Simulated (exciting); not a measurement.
## Core excitons at the K L₂,₃ edge of KBr

Aim: the K L₂,₃ absorption edge of KBr with the electron–hole interaction treated explicitly, and what each term of the kernel does.

Main program and level: exciting sodium; X-ray absorption, core-level Bethe-Salpeter equation, exchange and statically screened direct term, Tamm-Dancoff, all-electron LAPW+lo LDA, spinor conduction states.

### 1. Starting point

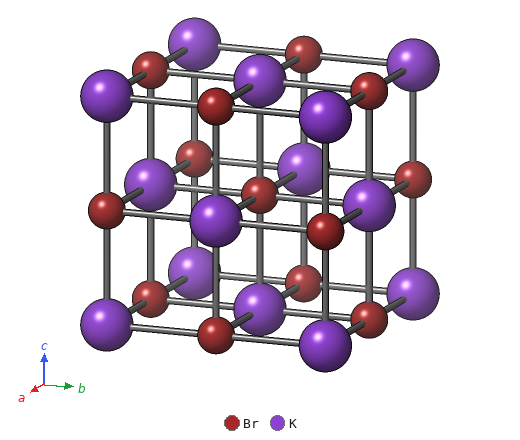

Start, viewed slightly off an axis; bromine red, potassium purple. This picture shows the conventional cell, with its axes. Some periodic images of atoms are drawn too.

As a file:

```cif
data_structure
_symmetry_space_group_name_H-M 'Fm-3m'
_symmetry_Int_Tables_number 225
_cell_length_a 6.6000
_cell_length_b 6.6000
_cell_length_c 6.6000
_cell_angle_alpha 90.000
_cell_angle_beta 90.000
_cell_angle_gamma 90.000
_cell_volume 287.50
loop_
_atom_site_label
_atom_site_type_symbol
_atom_site_symmetry_multiplicity
_atom_site_Wyckoff_symbol
_atom_site_fract_x
_atom_site_fract_y
_atom_site_fract_z
_atom_site_occupancy
Br1 Br 4 b 0.50000 0.00000 0.00000 1
K1 K 4 a 0.00000 0.00000 0.00000 1
```

Differences between curves are given as r.m.s. difference over r.m.s. height.

### 2. The self-consistent potential

The species files are the program's own, with muffin-tin radii set in the input.

input.xml reads:

```
<input>
  <title>KBr</title>
  <structure speciespath="." autormt="false" epslat="1.0e-5">
    <crystal>
      <basevect>0.0000000000 6.2360962101 6.2360962101</basevect>
      <basevect>6.2360962101 0.0000000000 6.2360962101</basevect>
      <basevect>6.2360962101 6.2360962101 0.0000000000</basevect>
    </crystal>
    <species speciesfile="Br.xml" rmt="2.300">
      <atom coord="0.5000000000 0.5000000000 0.5000000000"/>
    </species>
    <species speciesfile="K.xml" rmt="2.464">
      <atom coord="0.0000000000 0.0000000000 0.0000000000"/>
    </species>
  </structure>
  <groundstate do="fromscratch" xctype="LDA_PW" ngridk="4 4 4" rgkmax="7" gmaxvr="14" nempty="8" swidth="0.001" maxscl="100" epsengy="1e-5">
    <spin spinorb="true"/>
  </groundstate>
</input>
```

Run with:

```
> OMP_NUM_THREADS=1 mpirun -n 8 exciting
```

Log:

```text
EXCITING SODIUM started
********************************************************************************
* Ground-state run starting from atomic densities                              *
********************************************************************************
+ Starting initialization                                                      +
 Lattice vectors (cartesian) :
      0.0000000000      6.2360962101      6.2360962101
      6.2360962101      0.0000000000      6.2360962101
      6.2360962101      6.2360962101      0.0000000000
 Reciprocal lattice vectors (cartesian) :
     -0.5037755268      0.5037755268      0.5037755268
      0.5037755268     -0.5037755268      0.5037755268
      0.5037755268      0.5037755268     -0.5037755268
 Unit cell volume                           :     485.0297931931
 Brillouin zone volume                      :       0.5114123234
 Species :    1 (Br)
     parameters loaded from                 :    Br.xml
     name                                   :    bromine
     nuclear charge                         :     -35.00000000
     electronic charge                      :      35.00000000
     atomic mass                            :  145656.08150000
     muffin-tin radius                      :       2.30000000
     # of radial points in muffin-tin       :     350
     atomic positions (lattice) :
       1 :   0.00000000  0.00000000  0.00000000
 Species :    2 (K)
     parameters loaded from                 :    K.xml
     name                                   :    potassium
     nuclear charge                         :     -19.00000000
     electronic charge                      :      19.00000000
     atomic mass                            :   71271.84085000
     muffin-tin radius                      :       2.46400000
     # of radial points in muffin-tin       :     350
     atomic positions (lattice) :
       1 :   0.50000000  0.50000000  0.50000000
 Total number of atoms per unit cell        :       2
 Spin treatment                             :    spin-polarised
 Spin-orbit coupling is included
 Global magnetic field (cartesian) :        0.00000000   0.00000000   0.00000000
 non-collinear magnetisation
 Number of Bravais lattice symmetries       :      48
 Number of crystal symmetries               :      48
 k-point grid                               :       4    4    4
 Total number of k-points                   :       8
 k-point set is reduced with crystal symmetries
 R^MT_min * |G+k|_max (rgkmax)              :       7.00000000
 Species with R^MT_min                      :       1 (Br)
 Maximum |G+k| for APW functions            :       3.04347826
 Maximum |G| for potential and density      :      14.00000000
 G-vector grid sizes                        :      40    40    40
 Total number of G-vectors                  :   22419
 Maximum angular momentum used for
     APW functions                          :       8
     computing H and O matrix elements      :       8
     potential and density                  :       8
     inner part of muffin-tin               :       2
 Total nuclear charge                       :     -54.00000000
 Total electronic charge                    :      54.00000000
 Total core charge                          :      28.00000000
 Total valence charge                       :      26.00000000
 Number of empty states                     :       8
 Total number of valence states             :      44
 Maximum Hamiltonian size                   :     282
 Maximum number of plane-waves              :     259
 Total number of local-orbitals             :      23
 Exchange-correlation type                  :       3
     Perdew-Wang, Phys. Rev. B 45, 13244 (1992)
 Smearing scheme                            :    Gaussian
 Smearing width                             :       0.00100000
 Using multisecant Broyden potential mixing
+ Ending initialization                                                        +
********************************************************************************
* Groundstate module started                                                   *
********************************************************************************
 Output level for this task is set to normal
+ Self-consistent loop started                                                 +
 Density and potential initialised from atomic data
+ SCF iteration number :    1                                                  +
 Total energy                               :     -3206.96830319
 _______________________________________________________________
 Fermi energy                               :        -0.05524723
 Kinetic energy                             :      3270.44521777
 Coulomb energy                             :     -6356.47358383
 Exchange energy                            :      -116.24607741
 Correlation energy                         :        -4.69385972
 No external B-field energy in total energy
 DOS at Fermi energy (states/Ha/cell)       :         0.00000000
 Electron charges :
     core                                   :        28.00000000
     core leakage                           :         0.00004799
     valence                                :        26.00000000
     interstitial                           :         3.00005740
     charge in muffin-tin spheres :
                  atom     1    Br          :        33.38415688
                  atom     2     K          :        17.61578572
     total charge in muffin-tins            :        50.99994260
     total charge                           :        54.00000000
 Moments :
     interstitial                 :     0.00000000    -0.00000000     0.00000000
     moment in muffin-tin spheres :
         atom     1    Br         :    -0.00000000    -0.00000000    -0.00000000
         atom     2     K         :     0.00000000     0.00000000     0.00000000
     total moment in muffin-tins  :     0.00000000    -0.00000000    -0.00000000
     total moment                 :     0.00000000    -0.00000000     0.00000000
 Estimated fundamental gap                  :         0.16418903
        valence-band maximum at    1      0.0000  0.0000  0.0000
     conduction-band minimum at    1      0.0000  0.0000  0.0000
[... further iterations ...]
| Convergence targets achieved. Performing final SCF iteration                 +
 Total energy                               :     -3204.11156823
 _______________________________________________________________
 Fermi energy                               :        -0.02660727
 Kinetic energy                             :      3272.71041679
 Coulomb energy                             :     -6355.94882277
 Exchange energy                            :      -116.18262337
 Correlation energy                         :        -4.69053887
 No external B-field energy in total energy
 DOS at Fermi energy (states/Ha/cell)       :         0.00000000
 Electron charges :
     core                                   :        28.00000000
     core leakage                           :         0.00004822
     valence                                :        26.00000000
     interstitial                           :         3.13096665
     charge in muffin-tin spheres :
                  atom     1    Br          :        33.22333817
                  atom     2     K          :        17.64569519
     total charge in muffin-tins            :        50.86903335
     total charge                           :        54.00000000
 Moments :
     interstitial                 :    -0.00000000    -0.00000000    -0.00000000
     moment in muffin-tin spheres :
         atom     1    Br         :    -0.00000000    -0.00000000    -0.00000000
         atom     2     K         :     0.00000000     0.00000000    -0.00000000
     total moment in muffin-tins  :    -0.00000000     0.00000000    -0.00000000
     total moment                 :    -0.00000000     0.00000000    -0.00000000
 Estimated fundamental gap                  :         0.14228236
        valence-band maximum at    1      0.0000  0.0000  0.0000
     conduction-band minimum at    1      0.0000  0.0000  0.0000
+ Self-consistent loop stopped                                                 +
 STATE.OUT is written
********************************************************************************
* Groundstate module stopped                                                   *
********************************************************************************
 Total time spent (seconds)                 :        37.15
- CAUTION! Warnings have been written in file WARNING.OUT !                    -
| EXCITING SODIUM stopped                                                      =
```

Run time: 39 s. Hardware: 8 MPI ranks of Arm Neoverse V1, shared host.

The warnings file holds hints only, no warning.

The mesh shows a gap of 3.87 eV. Core levels (Dirac, from the valence top):

```csv
atom,level,energy (eV)
Br,2s1/2,-1721.3
Br,2p1/2,-1550.7
Br,2p3/2,-1503.3
Br,3s1/2,-228.7
Br,3p1/2,-169.3
Br,3p3/2,-162.5
K,1s1/2,-3503.6
K,2s1/2,-344.6
K,2p1/2,-274.3
K,2p3/2,-271.4
```

### 3. A richer basis for the empty states

Each species file gets more local orbitals, built from u and its energy derivative at 0.15 Ha and u at 0.9 Ha.

input.xml is that of step 2.

SPECIES.xml, added lines reads:

```
<lo l="L">  <!-- L = 0, 1, 2 -->
  <wf matchingOrder="0" trialEnergy="0.1500" searchE="false"/>
  <wf matchingOrder="1" trialEnergy="0.1500" searchE="false"/>
  <wf matchingOrder="0" trialEnergy="0.9000" searchE="false"/>
</lo>
```

Run with:

```
> OMP_NUM_THREADS=1 mpirun -n 8 exciting
```

Log:

```text
EXCITING SODIUM started
********************************************************************************
* Ground-state run starting from atomic densities                              *
********************************************************************************
+ Starting initialization                                                      +
[... lattice and species ...]
 Spin treatment                             :    spin-polarised
 Spin-orbit coupling is included
[...]
+ Self-consistent loop stopped                                                 +
 STATE.OUT is written
********************************************************************************
* Groundstate module stopped                                                   *
********************************************************************************
 Total time spent (seconds)                 :        35.97
- CAUTION! Warnings have been written in file WARNING.OUT !                    -
| EXCITING SODIUM stopped                                                      =
[key lines of the parts left out:]
Total energy                               :     -3204.11193028
Fermi energy                               :        -0.02631970
```

Elapsed: 38 s, on 8 MPI ranks.

Against the first ground state the total energy moves by -5 meV an atom and the gap by -0.01 eV.

(Part 1 of 3 ends here.)

[Banner, clock and machine lines of the logs are left out without a mark of their own.]

[Logs are printed without paths, hosts, clocks, repeated set-up lines and the standing remarks that a program may print on its own settings, such as how far it seeks lower states.]

[Hosts, paths, dates, database ids (printed as entryN), source tags and the programs' standing remarks are cut or masked in the printed files.]
